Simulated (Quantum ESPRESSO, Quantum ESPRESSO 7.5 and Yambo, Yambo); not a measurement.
# A GW chain in Yambo: AgBr (Fm-3m)

Aim: the G0W0 gap of AgBr (Fm-3m) on PBE with spin-orbit coupling, step by step.

Main program and level: Quantum ESPRESSO 7.5 and Yambo 5.3.0; PBE and many-body steps on it, plane waves.

The database entry behind the starting cell differs from later determinations by our own check (about 0.6 % short of the room-temperature cell), so it need not match the best structure at ambient conditions.

### 1. Set-up

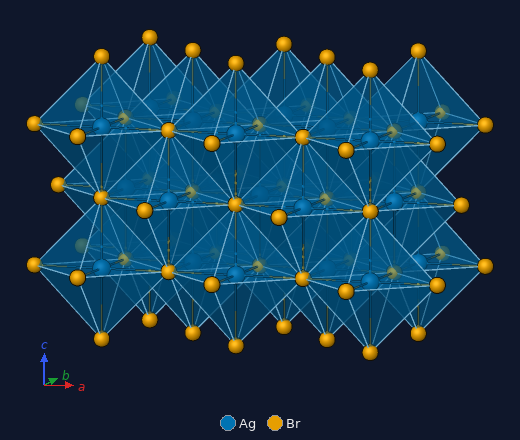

The cell as given, slightly off an axis (silver blue, bromine orange). 2×1×1 cells are drawn. This picture shows the conventional cell, with its axes. Some periodic images of atoms are drawn too.

The cell and positions come from the Crystallography Open Database and are kept as given unless a step says otherwise.

### 2. Ground state

This step: Quantum ESPRESSO 7.5; DFT, PBE with spin-orbit coupling, plane waves, norm-conserving pseudopotentials.

The ground-state density comes first.

Input file pw.in:

```
&control
  calculation = 'scf'
  prefix = 'x'
  outdir = 'o'
  pseudo_dir = 'pseudo'
/
&system
  ibrav = 0
  nat = 2
  ntyp = 2
  ecutwfc = 74.0
  nbnd = 36
  force_symmorphic = .true.
  noncolin = .true.
  lspinorb = .true.
/
&electrons
  conv_thr = 1e-10
  electron_maxstep = 80
  mixing_beta = 0.5
/
ATOMIC_SPECIES
  Ag 107.87 Ag.upf
  Br 79.904 Br.upf
CELL_PARAMETERS angstrom
  -0.0000000000 2.8701500000 2.8701500000
  2.8701500000 0.0000000000 2.8701500000
  2.8701500000 2.8701500000 0.0000000000
ATOMIC_POSITIONS crystal
  Ag 0.0000000000 0.0000000000 0.0000000000
  Br 0.5000000000 0.5000000000 0.5000000000
K_POINTS automatic
  6 6 6 0 0 0
```

Run with:

```bash
$ OMP_NUM_THREADS=1 mpirun -n 4 pw.x -nk 4 -in pw.in > pw.out
```

Output:

```text
Program PWSCF v.7.5 starts

     This program is part of the open-source Quantum ESPRESSO suite
     for quantum simulation of materials; please cite
         "P. Giannozzi et al., J. Phys.:Condens. Matter 21 395502 (2009);
         "P. Giannozzi et al., J. Phys.:Condens. Matter 29 465901 (2017);
         "P. Giannozzi et al., J. Chem. Phys. 152 154105 (2020);
     in publications or presentations arising from this work. More details at
     Message from routine setup:
     using ibrav=0 with symmetry is DISCOURAGED, use correct ibrav instead

     G-vector sticks info

     bravais-lattice index     =            0
     lattice parameter (alat)  =       7.6704  a.u.
     unit-cell volume          =     319.1100 (a.u.)^3
     number of atoms/cell      =            2
     number of atomic types    =            2
     number of electrons       =        26.00
     number of Kohn-Sham states=           36
     kinetic-energy cutoff     =      74.0000  Ry
     charge density cutoff     =     296.0000  Ry
     scf convergence threshold =      1.0E-10
     mixing beta               =       0.5000
     number of iterations used =            8  plain     mixing
     Exchange-correlation= PBE
                           (   1   4   3   4   0   0   0)
     Non magnetic calculation with spin-orbit

     celldm(1)=   7.670408  celldm(2)=   0.000000  celldm(3)=   0.000000
     celldm(4)=   0.000000  celldm(5)=   0.000000  celldm(6)=   0.000000

     crystal axes: (cart. coord. in units of alat)
               a(1) = (  -0.000000   0.707107   0.707107 )
               a(2) = (   0.707107   0.000000   0.707107 )
               a(3) = (   0.707107   0.707107   0.000000 )

     reciprocal axes: (cart. coord. in units 2 pi/alat)
               b(1) = ( -0.707107  0.707107  0.707107 )
               b(2) = (  0.707107 -0.707107  0.707107 )
               b(3) = (  0.707107  0.707107 -0.707107 )
     Pseudo is Norm-conserving + core correction, Zval = 19.0
     Generated using ONCVPSP code by D. R. Hamann
     Using radial grid of 1538 points, 10 beta functions with:
     Pseudo is Norm-conserving + core correction, Zval =  7.0
     Generated using ONCVPSP code by D. R. Hamann
     Using radial grid of 1110 points, 10 beta functions with:
     Ag               19.00   107.87000     Ag( 1.00)
     Br                7.00    79.90400     Br( 1.00)

     48 Sym. Ops., with inversion, found

   Cartesian axes

     site n.     atom                  positions (alat units)
         1        Ag     tau(   1) = (   0.0000000   0.0000000   0.0000000  )
         2        Br     tau(   2) = (   0.7071068   0.7071068   0.7071068  )

     number of k points=    16
                       cart. coord. in units 2pi/alat
        k(    1) = (   0.0000000   0.0000000   0.0000000), wk =   0.0046296
        k(    2) = (   0.1178511   0.1178511  -0.1178511), wk =   0.0370370
        k(    3) = (   0.2357023   0.2357023  -0.2357023), wk =   0.0370370
        k(    4) = (  -0.3535534  -0.3535534   0.3535534), wk =   0.0185185
        k(    5) = (   0.2357023   0.0000000  -0.0000000), wk =   0.0277778
        k(    6) = (   0.3535534   0.1178511  -0.1178511), wk =   0.1111111
        k(    7) = (  -0.2357023  -0.4714045   0.4714045), wk =   0.1111111
        k(    8) = (  -0.1178511  -0.3535534   0.3535534), wk =   0.1111111
        k(    9) = (   0.0000000  -0.2357023   0.2357023), wk =   0.0555556
        k(   10) = (   0.4714045   0.0000000  -0.0000000), wk =   0.0277778
     [... 4 further rows ...]
        k(   15) = (  -0.1178511  -0.3535534   0.5892557), wk =   0.1111111
        k(   16) = (  -0.7071068   0.2357023   0.0000000), wk =   0.0555556

     Dense  grid:    27317 G-vectors     FFT dimensions: (  45,  45,  45)

     Initial potential from superposition of free atoms

     starting charge      25.9995, renormalised to      26.0000
     Starting wfcs are   28 randomized atomic wfcs +    8 random wfcs

     per-process dynamical memory:    56.5 Mb

     Self-consistent Calculation

     iteration #  1     ecut=    74.00 Ry     beta= 0.50

     Threshold (ethr) on eigenvalues was too large:
     Diagonalizing with lowered threshold

     total energy              =    -341.51519266 Ry
     estimated scf accuracy    <       0.02640601 Ry

     iteration #  2     ecut=    74.00 Ry     beta= 0.50

     total energy              =    -341.52249317 Ry
     estimated scf accuracy    <       0.00483755 Ry

     iteration #  3     ecut=    74.00 Ry     beta= 0.50

     total energy              =    -341.52336796 Ry
     estimated scf accuracy    <       0.00029474 Ry

     iteration #  4     ecut=    74.00 Ry     beta= 0.50

     total energy              =    -341.52339142 Ry
     estimated scf accuracy    <       0.00002671 Ry

     iteration #  5     ecut=    74.00 Ry     beta= 0.50

     total energy              =    -341.52339394 Ry
     estimated scf accuracy    <       0.00000094 Ry

     iteration #  6     ecut=    74.00 Ry     beta= 0.50

     total energy              =    -341.52339409 Ry
     estimated scf accuracy    <       0.00000004 Ry

     iteration #  7     ecut=    74.00 Ry     beta= 0.50

     total energy              =    -341.52339410 Ry
     estimated scf accuracy    <       0.00000001 Ry

     iteration #  8     ecut=    74.00 Ry     beta= 0.50

     End of self-consistent calculation

          k = 0.0000 0.0000 0.0000 (  3479 PWs)   bands (ev):

   -81.8369 -81.8369 -48.8907 -48.8907 -43.8086 -43.8086 -43.8086 -43.8086
    -6.8280  -6.8280   5.1325   5.1325   5.1325   5.1325   5.6623   5.6623
     5.6635   5.6635   5.6635   5.6635   5.9470   5.9470   6.4989   6.4989
     6.4989   6.4989   8.9246   8.9246  18.1491  18.1491  18.1491  18.1491
    18.2347  18.2347  19.4265  19.4265

          k = 0.1179 0.1179-0.1179 (  3443 PWs)   bands (ev):

   -81.8367 -81.8367 -48.8908 -48.8908 -43.8089 -43.8089 -43.8086 -43.8086
    -6.7230  -6.7230   4.7456   4.7456   4.7792   4.7792   4.8131   4.8131
     5.5292   5.5292   5.5716   5.5716   5.9976   5.9976   6.9505   6.9505
     7.1353   7.1353  10.2391  10.2391  16.2873  16.2873  17.3132  17.3132
    17.4893  17.4893  19.1833  19.1843

          k = 0.2357 0.2357-0.2357 (  3428 PWs)   bands (ev):

   -81.8367 -81.8367 -48.8910 -48.8910 -43.8096 -43.8096 -43.8087 -43.8087
    -6.4984  -6.4984   3.4882   3.4882   4.2446   4.2446   4.2577   4.2577
     5.6096   5.6096   5.6807   5.6807   6.1106   6.1106   7.8178   7.8178
     7.9691   7.9691  11.7482  11.7482  14.8976  14.8976  15.6135  15.6135
    15.8216  15.8216  19.5961  19.5961

          k =-0.3536-0.3536 0.3536 (  3426 PWs)   bands (ev):

     [... further k-points ...]

     highest occupied, lowest unoccupied level (ev):     8.3371    8.9246

!    total energy              =    -341.52339410 Ry
     estimated scf accuracy    <          3.4E-11 Ry

     The total energy is the sum of the following terms:
     one-electron contribution =    -189.11075296 Ry
     hartree contribution      =     104.35347938 Ry
     xc contribution           =     -56.75289887 Ry
     ewald contribution        =    -200.01322165 Ry

     convergence has been achieved in   8 iterations

     XML data file, charge density, pseudopotentials, collected wavefunctions

=------------------------------------------------------------------------------=
   JOB DONE.
=------------------------------------------------------------------------------=
```

The job ended after 20 s (4 MPI ranks of Arm Neoverse V1, shared host; peak memory 0.46 GiB; 79 s of CPU time).

This step gave:

* total energy: -4646.6625 eV
* gap: 0.5876 eV
* k of the valence top: 0, 0, -0.5
* k of the conduction bottom: 0, 0, 0
* least direct gap: 2.426 eV

The gap is indirect, with the least direct gap 1.84 eV higher.

### 3. Bands along the symmetry lines

The cheap functional maps the bands first; the places of the edges decide which points the dearer methods must see.

Input file pw.in:

```
&control
  calculation = 'bands'
  prefix = 'x'
  outdir = 'o'
  pseudo_dir = 'pseudo'
/
&system
  ibrav = 0
  nat = 2
  ntyp = 2
  ecutwfc = 74.0
  nbnd = 38
  force_symmorphic = .true.
  noncolin = .true.
  lspinorb = .true.
/
&electrons
  conv_thr = 1e-9
  electron_maxstep = 80
  diago_full_acc = .true.
  diago_thr_init = 5e-6
/
ATOMIC_SPECIES
  Ag 107.87 Ag.upf
  Br 79.904 Br.upf
CELL_PARAMETERS angstrom
  -0.0000000000 2.8701500000 2.8701500000
  2.8701500000 0.0000000000 2.8701500000
  2.8701500000 2.8701500000 0.0000000000
ATOMIC_POSITIONS crystal
  Ag 0.0000000000 0.0000000000 0.0000000000
  Br 0.5000000000 0.5000000000 0.5000000000
K_POINTS crystal
  50
  0.00000000 0.00000000 0.00000000 1
  0.06250000 0.00000000 0.06250000 1
  0.12500000 0.00000000 0.12500000 1
  0.18750000 0.00000000 0.18750000 1
  0.25000000 0.00000000 0.25000000 1
  0.31250000 0.00000000 0.31250000 1
  0.37500000 0.00000000 0.37500000 1
  0.43750000 0.00000000 0.43750000 1
  0.50000000 0.00000000 0.50000000 1
  0.51562500 0.03125000 0.51562500 1
  0.53125000 0.06250000 0.53125000 1
  0.54687500 0.09375000 0.54687500 1
  0.56250000 0.12500000 0.56250000 1
  0.57812500 0.15625000 0.57812500 1
  0.59375000 0.18750000 0.59375000 1
  0.60937500 0.21875000 0.60937500 1
  0.62500000 0.25000000 0.62500000 1
  0.37500000 0.37500000 0.75000000 1
  0.32812500 0.32812500 0.65625000 1
  0.28125000 0.28125000 0.56250000 1
  0.23437500 0.23437500 0.46875000 1
  0.18750000 0.18750000 0.37500000 1
  0.14062500 0.14062500 0.28125000 1
  0.09375000 0.09375000 0.18750000 1
  0.04687500 0.04687500 0.09375000 1
  0.00000000 0.00000000 0.00000000 1
  0.06250000 0.06250000 0.06250000 1
  0.12500000 0.12500000 0.12500000 1
  0.18750000 0.18750000 0.18750000 1
  0.25000000 0.25000000 0.25000000 1
  0.31250000 0.31250000 0.31250000 1
  0.37500000 0.37500000 0.37500000 1
  0.43750000 0.43750000 0.43750000 1
  0.50000000 0.50000000 0.50000000 1
  0.50000000 0.46875000 0.53125000 1
  0.50000000 0.43750000 0.56250000 1
  0.50000000 0.40625000 0.59375000 1
  0.50000000 0.37500000 0.62500000 1
  0.50000000 0.34375000 0.65625000 1
  0.50000000 0.31250000 0.68750000 1
  0.50000000 0.28125000 0.71875000 1
  0.50000000 0.25000000 0.75000000 1
  0.50000000 0.21875000 0.71875000 1
  0.50000000 0.18750000 0.68750000 1
  0.50000000 0.15625000 0.65625000 1
  0.50000000 0.12500000 0.62500000 1
  0.50000000 0.09375000 0.59375000 1
  0.50000000 0.06250000 0.56250000 1
  0.50000000 0.03125000 0.53125000 1
  0.50000000 0.00000000 0.50000000 1
```

Output:

```text
[banner, memory and clock lines left out]
Program PWSCF v.7.5 starts

     Atomic positions and unit cell read from directory:
     o/x.save/

     Message from routine setup:
     using ibrav=0 with symmetry is DISCOURAGED, use correct ibrav instead

     G-vector sticks info

     bravais-lattice index     =            0
     lattice parameter (alat)  =       7.6704  a.u.
     unit-cell volume          =     319.1100 (a.u.)^3
     number of atoms/cell      =            2
     number of atomic types    =            2
     number of electrons       =        26.00
     number of Kohn-Sham states=           38
     kinetic-energy cutoff     =      74.0000  Ry
     charge density cutoff     =     296.0000  Ry
     Exchange-correlation= PBE
                           (   1   4   3   4   0   0   0)
     Non magnetic calculation with spin-orbit

     celldm(1)=   7.670408  celldm(2)=   0.000000  celldm(3)=   0.000000
     celldm(4)=   0.000000  celldm(5)=   0.000000  celldm(6)=   0.000000

     crystal axes: (cart. coord. in units of alat)
               a(1) = (  -0.000000   0.707107   0.707107 )
               a(2) = (   0.707107   0.000000   0.707107 )
               a(3) = (   0.707107   0.707107   0.000000 )

     reciprocal axes: (cart. coord. in units 2 pi/alat)
               b(1) = ( -0.707107  0.707107  0.707107 )
               b(2) = (  0.707107 -0.707107  0.707107 )
               b(3) = (  0.707107  0.707107 -0.707107 )
     Pseudo is Norm-conserving + core correction, Zval = 19.0
     Generated using ONCVPSP code by D. R. Hamann
     Using radial grid of 1538 points, 10 beta functions with:
     Pseudo is Norm-conserving + core correction, Zval =  7.0
     Generated using ONCVPSP code by D. R. Hamann
     Using radial grid of 1110 points, 10 beta functions with:
     Ag               19.00   107.87000     Ag( 1.00)
     Br                7.00    79.90400     Br( 1.00)

     48 Sym. Ops., with inversion, found

   Cartesian axes

     site n.     atom                  positions (alat units)
         1        Ag     tau(   1) = (   0.0000000   0.0000000   0.0000000  )
         2        Br     tau(   2) = (   0.7071068   0.7071068   0.7071068  )

     number of k points=    50
                       cart. coord. in units 2pi/alat
        k(    1) = (   0.0000000   0.0000000   0.0000000), wk =   0.0200000
        k(    2) = (   0.0000000   0.0883883   0.0000000), wk =   0.0200000
        k(    3) = (   0.0000000   0.1767767   0.0000000), wk =   0.0200000
[...]
[... 38 further rows ...]
        k(   49) = (   0.0441942   0.7071068   0.0000000), wk =   0.0200000
        k(   50) = (   0.0000000   0.7071068   0.0000000), wk =   0.0200000

     Dense  grid:    27317 G-vectors     FFT dimensions: (  45,  45,  45)

     The potential is recalculated from file :
     o/x.save/charge-density

     Starting wfcs are   28 randomized atomic wfcs +   10 random wfcs

     Band Structure Calculation

     End of band structure calculation

          k = 0.0000 0.0000 0.0000 (  3479 PWs)   bands (ev):

   -81.8368 -81.8368 -48.8906 -48.8906 -43.8085 -43.8085 -43.8085 -43.8085
    -6.8279  -6.8279   5.1326   5.1326   5.1326   5.1326   5.6624   5.6624
     5.6636   5.6636   5.6636   5.6636   5.9470   5.9470   6.4989   6.4989
[...]
18.2347  18.2347  19.4265  19.4265  19.6021  19.6022

          k = 0.0000 0.0884 0.0000 (  3447 PWs)   bands (ev):

[...]
18.0570  18.0570  18.7203  18.7203  20.0118  20.0119

          k = 0.0000 0.1768 0.0000 (  3447 PWs)   bands (ev):

[...]
17.6876  17.6876  17.8170  17.8170  21.0272  21.0940

          k =-0.0000 0.2652 0.0000 (  3447 PWs)   bands (ev):

[...]
k = 0.0000 0.4419-0.0000 (  3435 PWs)   bands (ev):

[...]
k =-0.0000 0.5303 0.0000 (  3427 PWs)   bands (ev):

[...]
k = 0.0000 0.6187-0.0000 (  3418 PWs)   bands (ev):

[...]
k = 0.4640 0.4640-0.0000 (  3448 PWs)   bands (ev):

[...]
k = 0.3315 0.3315-0.0000 (  3431 PWs)   bands (ev):

[...]
k = 0.3094 0.7071-0.0000 (  3406 PWs)   bands (ev):

[...]
k = 0.2210 0.7071-0.0000 (  3402 PWs)   bands (ev):

[...]
k = 0.1768 0.7071-0.0000 (  3410 PWs)   bands (ev):

[...]
k = 0.0442 0.7071 0.0000 (  3410 PWs)   bands (ev):

[...]
18.9909  18.9909  19.4687  19.4687  23.1121  23.1121

          k = 0.0000 0.7071 0.0000 (  3378 PWs)   bands (ev):

[...]
5.5559   5.5559   5.5755   5.5755   5.6723   5.6723   6.0437   6.0437
     6.1563   6.1563   9.8537   9.8537  15.3120  15.3120  17.3161  17.3161
    19.0768  19.0768  19.5170  19.5170  23.1992  23.2056

     XML data file, pseudopotentials, collected wavefunctions
```

Run time: 22 s. Hardware: 4 MPI ranks; peak memory 0.33 GiB.

Numbers from this step:

- gap: 0.5875 eV
- k of the valence top: 0.5, 0.5, 0.5
- k of the conduction bottom: 0, 0, 0
- least direct gap: 2.426 eV

The gap is 0.588 eV, as in the run before at this level.

The electronic bands at the labelled points (eV, zero at the top of the highest filled band):

```
    point  band 23  band 24  band 25  band 26  band 27  band 28  band 29  band 30
        Γ    -1.84    -1.84    -1.84    -1.84     0.59     0.59     9.81     9.81
        X    -2.29    -2.29    -2.18    -2.18     1.52     1.52     6.97     6.97
        U    -2.01    -2.01    -1.27    -1.27     2.88     2.88     6.74     6.74
jump to K    -2.01    -2.01    -1.27    -1.27     2.88     2.88     6.74     6.74
        Γ    -1.84    -1.84    -1.84    -1.84     0.59     0.59     9.81     9.81
        L    -0.14    -0.14     0.00     0.00     3.64     3.64     6.51     6.51
        W    -2.18    -2.18    -1.58    -1.58     3.70     3.70     7.04     7.04
        X    -2.29    -2.29    -2.18    -2.18     1.52     1.52     6.97     6.97
```

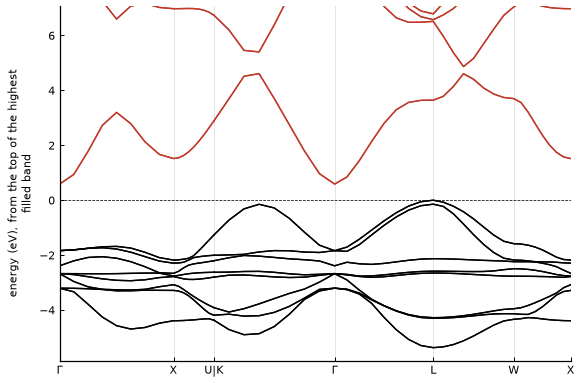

Electronic bands along the path; lines of filled and empty bands in two colours.

(Continued in part 2 of 3.)

[Paths, hosts, dates, memory and timing lines, banners, echoed tables and standing remarks are left out of the program output.]

[Logs are printed without paths, hosts, clocks, repeated set-up lines and the standing remarks that a program may print on its own settings, such as how far it seeks lower states.]

[Runs of the session that timed out or met a known fault of the program may be left out.]

[Hosts, paths, dates, database ids (printed as entryN), source tags and the programs' standing remarks are cut or masked in the printed files.]
